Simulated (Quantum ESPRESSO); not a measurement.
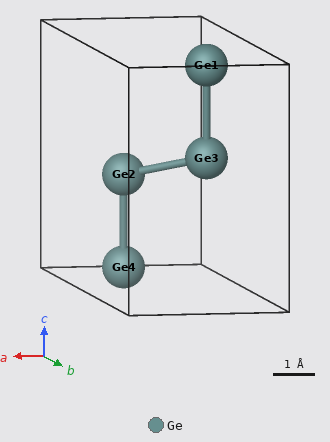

Figure 1. The structure as given in the input (ball-and-stick view of the cell of the calculation, seen at an oblique angle; atoms are numbered from 1 in the order of the input). An atom can appear more than once, as a periodic image. Near neighbours in the periodic cell (some may lie outside the picture): Ge has 4 Ge at 2.45 to 2.47 Å.

## Run report: Ge, band-structure run (part 1 of 3)

Ge (P6₃/mmc, 4 atoms in the cell), computed with Kohn-Sham DFT of a periodic cell, r2SCAN, SG15 PBE 1.2, no spin polarisation (Quantum ESPRESSO 7.5).

The structure derives from a Materials Project entry.

## The input
```
&CONTROL
  calculation = 'scf'
  prefix = 'pwscf'
  outdir = './tmp'
  pseudo_dir = './pseudo'
  tprnfor = .true.
  tstress = .true.
  disk_io = 'low'
/
&SYSTEM
  ibrav = 0
  celldm(1) = 8
  nat = 4
  ntyp = 1
  ecutwfc = 70
  nbnd = 38
  input_dft = 'r2scan'
  occupations = 'smearing'
  smearing = 'fd'
  degauss = 0.00367493
  nosym = .true.
/
&ELECTRONS
  conv_thr = 1d-08
  electron_maxstep = 120
  mixing_beta = 0.5
/
ATOMIC_SPECIES
Ge    72.6300 Ge_ONCV_PBE-1.2.upf
CELL_PARAMETERS alat
  0.9442928003925   0.0000000000000   0.0000000000000
 -0.4721464002081   0.8177815537664   0.0000000000000
  0.0000000000000   0.0000000000000   1.5588771147993
ATOMIC_POSITIONS crystal
Ge     0.3333333333    0.6666666667    0.9370987500
Ge     0.6666666667    0.3333333333    0.4370987500
Ge     0.3333333333    0.6666666667    0.5629012500
Ge     0.6666666667    0.3333333333    0.0629012500
K_POINTS automatic
6 6 3 0 0 0
```

## File bands.in
```
&CONTROL
  calculation = 'bands'
  prefix = 'pwscf'
  outdir = './tmp'
  pseudo_dir = './pseudo'
  disk_io = 'low'
  verbosity = 'high'
/
&SYSTEM
  ibrav = 0
  celldm(1) = 8
  nat = 4
  ntyp = 1
  ecutwfc = 70
  nbnd = 38
  input_dft = 'r2scan'
  occupations = 'smearing'
  smearing = 'fd'
  degauss = 0.00367493
  nosym = .true.
/
&ELECTRONS
  conv_thr = 1d-08
  electron_maxstep = 120
  mixing_beta = 0.5
  diago_full_acc = .true.
  startingwfc = 'random'
/
ATOMIC_SPECIES
Ge    72.6300 Ge_ONCV_PBE-1.2.upf
CELL_PARAMETERS alat
  0.9442928003925   0.0000000000000   0.0000000000000
 -0.4721464002081   0.8177815537664   0.0000000000000
  0.0000000000000   0.0000000000000   1.5588771147993
ATOMIC_POSITIONS crystal
Ge     0.3333333333    0.6666666667    0.9370987500
Ge     0.6666666667    0.3333333333    0.4370987500
Ge     0.3333333333    0.6666666667    0.5629012500
Ge     0.6666666667    0.3333333333    0.0629012500
K_POINTS crystal
60
 0.0000000000  0.0000000000  0.0000000000 1
 0.0625000000  0.0000000000  0.0000000000 1
 0.1250000000  0.0000000000  0.0000000000 1
 0.1875000000  0.0000000000  0.0000000000 1
 0.2500000000  0.0000000000  0.0000000000 1
 0.3125000000  0.0000000000  0.0000000000 1
 0.3750000000  0.0000000000  0.0000000000 1
 0.4375000000  0.0000000000  0.0000000000 1
 0.5000000000  0.0000000000  0.0000000000 1
 0.4583333333  0.0833333333  0.0000000000 1
 0.4166666667  0.1666666667  0.0000000000 1
 0.3750000000  0.2500000000  0.0000000000 1
 0.3333333333  0.3333333333  0.0000000000 1
 0.2962962963  0.2962962963  0.0000000000 1
 0.2592592593  0.2592592593  0.0000000000 1
 0.2222222222  0.2222222222  0.0000000000 1
 0.1851851852  0.1851851852  0.0000000000 1
 0.1481481481  0.1481481481  0.0000000000 1
 0.1111111111  0.1111111111  0.0000000000 1
 0.0740740741  0.0740740741  0.0000000000 1
 0.0370370370  0.0370370370  0.0000000000 1
 0.0000000000  0.0000000000  0.0000000000 1
 0.0000000000  0.0000000000  0.1250000000 1
 0.0000000000  0.0000000000  0.2500000000 1
 0.0000000000  0.0000000000  0.3750000000 1
 0.0000000000  0.0000000000  0.5000000000 1
 0.0625000000  0.0000000000  0.5000000000 1
 0.1250000000  0.0000000000  0.5000000000 1
 0.1875000000  0.0000000000  0.5000000000 1
 0.2500000000  0.0000000000  0.5000000000 1
 0.3125000000  0.0000000000  0.5000000000 1
 0.3750000000  0.0000000000  0.5000000000 1
 0.4375000000  0.0000000000  0.5000000000 1
 0.5000000000  0.0000000000  0.5000000000 1
 0.4666666667  0.0666666667  0.5000000000 1
 0.4333333333  0.1333333333  0.5000000000 1
 0.4000000000  0.2000000000  0.5000000000 1
 0.3666666667  0.2666666667  0.5000000000 1
 0.3333333333  0.3333333333  0.5000000000 1
 0.3030303030  0.3030303030  0.5000000000 1
 0.2727272727  0.2727272727  0.5000000000 1
 0.2424242424  0.2424242424  0.5000000000 1
 0.2121212121  0.2121212121  0.5000000000 1
 0.1818181818  0.1818181818  0.5000000000 1
 0.1515151515  0.1515151515  0.5000000000 1
 0.1212121212  0.1212121212  0.5000000000 1
 0.0909090909  0.0909090909  0.5000000000 1
 0.0606060606  0.0606060606  0.5000000000 1
 0.0303030303  0.0303030303  0.5000000000 1
 0.0000000000  0.0000000000  0.5000000000 1
 0.5000000000  0.0000000000  0.5000000000 1
 0.5000000000  0.0000000000  0.3750000000 1
 0.5000000000  0.0000000000  0.2500000000 1
 0.5000000000  0.0000000000  0.1250000000 1
 0.5000000000  0.0000000000  0.0000000000 1
 0.3333333333  0.3333333333  0.0000000000 1
 0.3333333333  0.3333333333  0.1250000000 1
 0.3333333333  0.3333333333  0.2500000000 1
 0.3333333333  0.3333333333  0.3750000000 1
 0.3333333333  0.3333333333  0.5000000000 1
```

Machine: 2 threads of Intel Xeon (Sapphire Rapids), 16 GiB of memory available, shared host.

Run as:
```bash
OMP_NUM_THREADS=1 mpirun -n 2 pw.x -nk 2 -in pw.in > pw.out
OMP_NUM_THREADS=1 mpirun -n 2 pw.x -nk 2 -in bands.in > bands.out
```

## Log
```
This program is part of the open-source Quantum ESPRESSO suite
     for quantum simulation of materials; please cite
         "P. Giannozzi et al., J. Phys.:Condens. Matter 21 395502 (2009);
         "P. Giannozzi et al., J. Phys.:Condens. Matter 29 465901 (2017);
         "P. Giannozzi et al., J. Chem. Phys. 152 154105 (2020);
          URL
     in publications or presentations arising from this work. More details at

     IMPORTANT: XC functional enforced from input :
     Exchange-correlation= R2SCAN
                           (   0   0   0   0   0 497 498)
     Any further DFT definition will be discarded
     Please, verify this is what you really want

     K-points division:     npool     =       2
     Subspace diagonalization in iterative solution of the eigenvalue problem:
     a serial algorithm will be used

     G-vector sticks info
     --------------------
     sticks:   dense  smooth     PW     G-vecs:    dense   smooth      PW
     Sum        1099    1099    337                48697    48697    8113

     Using Slab Decomposition

     bravais-lattice index     =            0
     lattice parameter (alat)  =       8.0000  a.u.
     unit-cell volume          =     616.3478 (a.u.)^3
     number of atoms/cell      =            4
     number of atomic types    =            1
     number of electrons       =        56.00
     number of Kohn-Sham states=           38
     kinetic-energy cutoff     =      70.0000  Ry
     charge density cutoff     =     280.0000  Ry
     scf convergence threshold =      1.0E-08
     mixing beta               =       0.5000
     number of iterations used =            8  plain     mixing
     Exchange-correlation= R2SCAN
                           (   0   0   0   0   0 497 498)

     celldm(1)=   8.000000  celldm(2)=   0.000000  celldm(3)=   0.000000
     celldm(4)=   0.000000  celldm(5)=   0.000000  celldm(6)=   0.000000

     crystal axes: (cart. coord. in units of alat)
               a(1) = (   0.944293   0.000000   0.000000 )
               a(2) = (  -0.472146   0.817782   0.000000 )
               a(3) = (   0.000000   0.000000   1.558877 )

     reciprocal axes: (cart. coord. in units 2 pi/alat)
               b(1) = (  1.058994  0.611410 -0.000000 )
               b(2) = (  0.000000  1.222820  0.000000 )
               b(3) = (  0.000000 -0.000000  0.641487 )

     PseudoPot. # 1 for Ge read from file:
     Ge_ONCV_PBE-1.2.upf
     Pseudo is Norm-conserving, Zval = 14.0
     Generated using ONCVPSP code by D. R. Hamann
     Using radial grid of  602 points,  6 beta functions with:
                l(1) =   0
                l(2) =   0
                l(3) =   1
                l(4) =   1
                l(5) =   2
                l(6) =   2

     atomic species   valence    mass     pseudopotential
     Ge               14.00    72.63000     Ge( 1.00)

     No symmetry found

   Cartesian axes

     site n.     atom                  positions (alat units)
         1        Ge     tau(   1) = (  -0.0000000   0.5451877   1.4608218  )
         2        Ge     tau(   2) = (   0.4721464   0.2725939   0.6813832  )
         3        Ge     tau(   3) = (  -0.0000000   0.5451877   0.8774939  )
         4        Ge     tau(   4) = (   0.4721464   0.2725939   0.0980553  )

     number of k points=    56  Fermi-Dirac smearing, width (Ry)=  0.0037
                       cart. coord. in units 2pi/alat
        k(    1) = (   0.0000000   0.0000000   0.0000000), wk =   0.0185185
        k(    2) = (   0.0000000   0.0000000   0.2138291), wk =   0.0370370
        k(    3) = (   0.0000000   0.2038034   0.0000000), wk =   0.0370370
        k(    4) = (   0.0000000   0.2038034   0.2138291), wk =   0.0370370
        k(    5) = (   0.0000000   0.2038034  -0.2138291), wk =   0.0370370
        k(    6) = (   0.0000000   0.4076068   0.0000000), wk =   0.0370370
        k(    7) = (   0.0000000   0.4076068   0.2138291), wk =   0.0370370
        k(    8) = (   0.0000000   0.4076068  -0.2138291), wk =   0.0370370
        k(    9) = (   0.0000000  -0.6114102   0.0000000), wk =   0.0185185
        k(   10) = (   0.0000000  -0.6114102   0.2138291), wk =   0.0370370
        k(   11) = (   0.1764989   0.1019017   0.0000000), wk =   0.0370370
        k(   12) = (   0.1764989   0.1019017   0.2138291), wk =   0.0370370
        k(   13) = (   0.1764989   0.1019017  -0.2138291), wk =   0.0370370
        k(   14) = (   0.1764989   0.3057051   0.0000000), wk =   0.0370370
        k(   15) = (   0.1764989   0.3057051   0.2138291), wk =   0.0370370
        k(   16) = (   0.1764989   0.3057051  -0.2138291), wk =   0.0370370
        k(   17) = (   0.1764989   0.5095085   0.0000000), wk =   0.0370370
        k(   18) = (   0.1764989   0.5095085   0.2138291), wk =   0.0370370
        k(   19) = (   0.1764989   0.5095085  -0.2138291), wk =   0.0370370
        k(   20) = (   0.1764989  -0.5095085   0.0000000), wk =   0.0370370
        k(   21) = (   0.1764989  -0.5095085   0.2138291), wk =   0.0370370
        k(   22) = (   0.1764989  -0.5095085  -0.2138291), wk =   0.0370370
        k(   23) = (   0.1764989  -0.3057051   0.0000000), wk =   0.0370370
        k(   24) = (   0.1764989  -0.3057051   0.2138291), wk =   0.0370370
        k(   25) = (   0.1764989  -0.3057051  -0.2138291), wk =   0.0370370
        k(   26) = (   0.1764989  -0.1019017   0.0000000), wk =   0.0370370
        k(   27) = (   0.1764989  -0.1019017   0.2138291), wk =   0.0370370
        k(   28) = (   0.1764989  -0.1019017  -0.2138291), wk =   0.0370370
        k(   29) = (   0.3529979   0.2038034   0.0000000), wk =   0.0370370
        k(   30) = (   0.3529979   0.2038034   0.2138291), wk =   0.0370370
        k(   31) = (   0.3529979   0.2038034  -0.2138291), wk =   0.0370370
        k(   32) = (   0.3529979   0.4076068   0.0000000), wk =   0.0370370
        k(   33) = (   0.3529979   0.4076068   0.2138291), wk =   0.0370370
        k(   34) = (   0.3529979   0.4076068  -0.2138291), wk =   0.0370370
        k(   35) = (   0.3529979   0.6114102   0.0000000), wk =   0.0370370
        k(   36) = (   0.3529979   0.6114102   0.2138291), wk =   0.0370370
        k(   37) = (   0.3529979   0.6114102  -0.2138291), wk =   0.0370370
        k(   38) = (   0.3529979  -0.4076068   0.0000000), wk =   0.0370370
        k(   39) = (   0.3529979  -0.4076068   0.2138291), wk =   0.0370370
        k(   40) = (   0.3529979  -0.4076068  -0.2138291), wk =   0.0370370
        k(   41) = (   0.3529979  -0.2038034   0.0000000), wk =   0.0370370
        k(   42) = (   0.3529979  -0.2038034   0.2138291), wk =   0.0370370
        k(   43) = (   0.3529979  -0.2038034  -0.2138291), wk =   0.0370370
        k(   44) = (   0.3529979   0.0000000   0.0000000), wk =   0.0370370
        k(   45) = (   0.3529979   0.0000000   0.2138291), wk =   0.0370370
        k(   46) = (   0.3529979   0.0000000  -0.2138291), wk =   0.0370370
        k(   47) = (  -0.5294968  -0.3057051   0.0000000), wk =   0.0185185
        k(   48) = (  -0.5294968  -0.3057051   0.2138291), wk =   0.0370370
        k(   49) = (  -0.5294968  -0.1019017   0.0000000), wk =   0.0370370
        k(   50) = (  -0.5294968  -0.1019017   0.2138291), wk =   0.0370370
        k(   51) = (  -0.5294968  -0.1019017  -0.2138291), wk =   0.0370370
        k(   52) = (  -0.5294968   0.1019017   0.0000000), wk =   0.0370370
        k(   53) = (  -0.5294968   0.1019017   0.2138291), wk =   0.0370370
        k(   54) = (  -0.5294968   0.1019017  -0.2138291), wk =   0.0370370
        k(   55) = (  -0.5294968  -0.9171153   0.0000000), wk =   0.0185185
        k(   56) = (  -0.5294968  -0.9171153   0.2138291), wk =   0.0370370

     Dense  grid:    48697 G-vectors     FFT dimensions: (  45,  45,  72)

     WARNING: libxc functional with ID  497 depends
      on external parameters: check the user_guide of
      QE if you need to modify them or to check their
      default values.

     WARNING: libxc functional with ID  498 depends
      on external parameters: check the user_guide of
      QE if you need to modify them or to check their
      default values.

     Initial potential from superposition of free atoms

     starting charge      55.7847, renormalised to      56.0000
     Starting wfcs are random

     Self-consistent Calculation

     iteration #  1     ecut=    70.00 Ry     beta= 0.50
     Davidson diagonalization with overlap
     ethr =  1.00E-02,  avg # of iterations = 10.8

     total energy              =    -562.13365763 Ry
     estimated scf accuracy    <     188.71450637 Ry

     iteration #  2     ecut=    70.00 Ry     beta= 0.50
     Davidson diagonalization with overlap
     ethr =  1.00E-02,  avg # of iterations =  1.0

     total energy              =    -562.66756118 Ry
     estimated scf accuracy    <      57.50655690 Ry

     iteration #  3     ecut=    70.00 Ry     beta= 0.50
     Davidson diagonalization with overlap
     ethr =  1.00E-02,  avg # of iterations =  1.0

     total energy              =    -562.70538918 Ry
     estimated scf accuracy    <       0.45460531 Ry

     iteration #  4     ecut=    70.00 Ry     beta= 0.50
     Davidson diagonalization with overlap
     ethr =  8.12E-04,  avg # of iterations =  1.2

     total energy              =    -562.70881437 Ry
     estimated scf accuracy    <       0.02130592 Ry

     iteration #  5     ecut=    70.00 Ry     beta= 0.50
     Davidson diagonalization with overlap
     ethr =  3.80E-05,  avg # of iterations =  7.5

     total energy              =    -562.70997891 Ry
     estimated scf accuracy    <       0.00157894 Ry

     iteration #  6     ecut=    70.00 Ry     beta= 0.50
     Davidson diagonalization with overlap
     ethr =  2.82E-06,  avg # of iterations =  5.2

     total energy              =    -562.71015389 Ry
     estimated scf accuracy    <       0.00026923 Ry

     iteration #  7     ecut=    70.00 Ry     beta= 0.50
     Davidson diagonalization with overlap
     ethr =  4.81E-07,  avg # of iterations =  1.0

     total energy              =    -562.71015802 Ry
     estimated scf accuracy    <       0.00014678 Ry

     iteration #  8     ecut=    70.00 Ry     beta= 0.50
     Davidson diagonalization with overlap
     ethr =  2.62E-07,  avg # of iterations =  1.0

     total energy              =    -562.71015954 Ry
     estimated scf accuracy    <       0.00006043 Ry

     iteration #  9     ecut=    70.00 Ry     beta= 0.50
     Davidson diagonalization with overlap
     ethr =  1.08E-07,  avg # of iterations =  1.0

     total energy              =    -562.71015991 Ry
     estimated scf accuracy    <       0.00000012 Ry

     iteration # 10     ecut=    70.00 Ry     beta= 0.50
     Davidson diagonalization with overlap
     ethr =  2.12E-10,  avg # of iterations =  4.4

     total energy              =    -562.71016000 Ry
     estimated scf accuracy    <       0.00000038 Ry

     iteration # 11     ecut=    70.00 Ry     beta= 0.50
     Davidson diagonalization with overlap
     ethr =  2.12E-10,  avg # of iterations =  1.0

     total energy              =    -562.71016000 Ry
     estimated scf accuracy    <       0.00000004 Ry

     iteration # 12     ecut=    70.00 Ry     beta= 0.50
     Davidson diagonalization with overlap
     ethr =  7.03E-11,  avg # of iterations =  1.0

     End of self-consistent calculation

          k = 0.0000 0.0000 0.0000 (  6063 PWs)   bands (ev):

   -14.0014 -14.0014 -13.9567 -13.9567 -13.9556 -13.9410 -13.9195 -13.9195
   -13.8579 -13.8579 -13.7096 -13.7096 -13.7052 -13.6864 -13.6823 -13.6823
   -13.6483 -13.6483 -13.6241 -13.6241  -2.7243  -0.6271   2.7026   9.0955
     9.0955  10.4253  10.4841  10.6367  10.7578  10.7578  13.1551  13.1551
    13.6261  15.5518  15.5518  17.2986  18.7698  18.7698

          k = 0.0000 0.0000 0.2138 (  6057 PWs)   bands (ev):

   -13.9927 -13.9927 -13.9719 -13.9719 -13.9508 -13.9434 -13.9020 -13.9020
   -13.8730 -13.8730 -13.7017 -13.6998 -13.6998 -13.6922 -13.6858 -13.6858
   -13.6437 -13.6437 -13.6309 -13.6309  -2.3820  -1.4390   4.2098   7.1520
     9.3978   9.3978  10.1752  10.1752  10.9899  11.8364  13.7851  13.7851
    14.8246  14.8882  14.8882  18.0758  18.2291  19.4393

          k = 0.0000 0.2038 0.0000 (  6079 PWs)   bands (ev):

   -14.0157 -14.0066 -13.9706 -13.9658 -13.9554 -13.9227 -13.9040 -13.8896
   -13.8429 -13.8365 -13.7376 -13.7370 -13.7354 -13.6936 -13.6751 -13.6666
   -13.6624 -13.6439 -13.6140 -13.6049  -2.4145  -0.3046   2.6882   7.0780
     7.7556   8.5318   9.9166  10.2031  11.9199  12.2180  13.7661  13.9305
    14.2050  16.0752  16.7076  17.1347  18.4992  18.5667

          k = 0.0000 0.2038 0.2138 (  6074 PWs)   bands (ev):

   -14.0038 -13.9983 -13.9787 -13.9767 -13.9546 -13.9310 -13.8873 -13.8807
   -13.8589 -13.8554 -13.7389 -13.7258 -13.7186 -13.6913 -13.6900 -13.6602
   -13.6489 -13.6412 -13.6218 -13.6184  -2.0736  -1.1310   4.0745   6.3819
     7.5457   8.8423   8.9463   9.6340  12.0285  12.8743  13.7675  14.6798
    15.0741  15.1906  15.9719  17.4729  18.5831  19.4006

          k = 0.0000 0.2038-0.2138 (  6074 PWs)   bands (ev):

   -14.0038 -13.9983 -13.9787 -13.9767 -13.9546 -13.9310 -13.8873 -13.8807
   -13.8589 -13.8554 -13.7389 -13.7258 -13.7186 -13.6913 -13.6900 -13.6602
   -13.6489 -13.6412 -13.6218 -13.6184  -2.0736  -1.1310   4.0745   6.3819
     7.5457   8.8423   8.9463   9.6340  12.0285  12.8743  13.7675  14.6798
    15.0741  15.1906  15.9719  17.4729  18.5831  19.4005

          k = 0.0000 0.4076 0.0000 (  6112 PWs)   bands (ev):

   -14.0229 -14.0114 -13.9917 -13.9771 -13.9427 -13.9080 -13.8775 -13.8306
   -13.8180 -13.7974 -13.7973 -13.7759 -13.7672 -13.6974 -13.6938 -13.6859
   -13.6434 -13.6264 -13.6063 -13.5946  -1.5396   0.6196   2.0408   5.0835
     5.8320   7.7548   8.6319   9.4270  11.6442  12.5187  14.4521  14.6698
    14.8271  17.7635  17.9344  18.3851  19.0693  19.5513

          k = 0.0000 0.4076 0.2138 (  6087 PWs)   bands (ev):

   -14.0082 -14.0040 -13.9872 -13.9849 -13.9493 -13.9183 -13.8622 -13.8618
   -13.8494 -13.8270 -13.7602 -13.7408 -13.7398 -13.7088 -13.6992 -13.6698
   -13.6371 -13.6316 -13.6139 -13.6119  -1.2080  -0.2818   2.9833   4.2692
     6.7707   8.0709   8.6739   8.8695  11.2188  12.1985  13.4496  15.0180
    15.7767  17.0866  17.8913  18.5126  18.8144  20.2603

          k = 0.0000 0.4076-0.2138 (  6087 PWs)   bands (ev):

   -14.0082 -14.0040 -13.9872 -13.9849 -13.9493 -13.9183 -13.8622 -13.8618
   -13.8494 -13.8270 -13.7602 -13.7408 -13.7398 -13.7088 -13.6992 -13.6698
   -13.6371 -13.6316 -13.6139 -13.6119  -1.2080  -0.2818   2.9833   4.2692
     6.7707   8.0709   8.6739   8.8695  11.2188  12.1985  13.4496  15.0180
    15.7767  17.0866  17.8913  18.5126  18.8144  20.2603

          k = 0.0000-0.6114 0.0000 (  6096 PWs)   bands (ev):

   -14.0161 -14.0120 -14.0067 -13.9808 -13.9275 -13.9043 -13.8649 -13.8324
   -13.8078 -13.7945 -13.7923 -13.7814 -13.7759 -13.7090 -13.7028 -13.6956
   -13.6366 -13.6132 -13.6047 -13.5993  -0.6850   1.0413   1.5533   3.5400
     5.9469   7.4523   7.8019   9.1233  11.4373  12.4248  14.6060  14.7415
    15.2893  16.4789  18.8638  19.5196  20.5307  21.4821

          k = 0.0000-0.6114 0.2138 (  6094 PWs)   bands (ev):

   -14.0052 -14.0020 -13.9935 -13.9899 -13.9354 -13.9116 -13.8788 -13.8600
   -13.8501 -13.8166 -13.7447 -13.7345 -13.7319 -13.7195 -13.7018 -13.7012
   -13.6276 -13.6257 -13.6163 -13.6119  -0.3855   0.3988   1.9938   2.8861
     7.0436   7.7698   8.4480   8.5693  11.1161  11.6084  13.5696  13.7796
    15.9666  17.1838  18.6138  20.2700  21.5834  21.6562

          k = 0.1765 0.1019 0.0000 (  6079 PWs)   bands (ev):
```

The r2SCAN band structure behind this (4 atoms in its input) took 11 min on 2 MPI ranks of Intel Xeon Platinum 8488C (Sapphire Rapids). The machine was shared, so the time is rough.
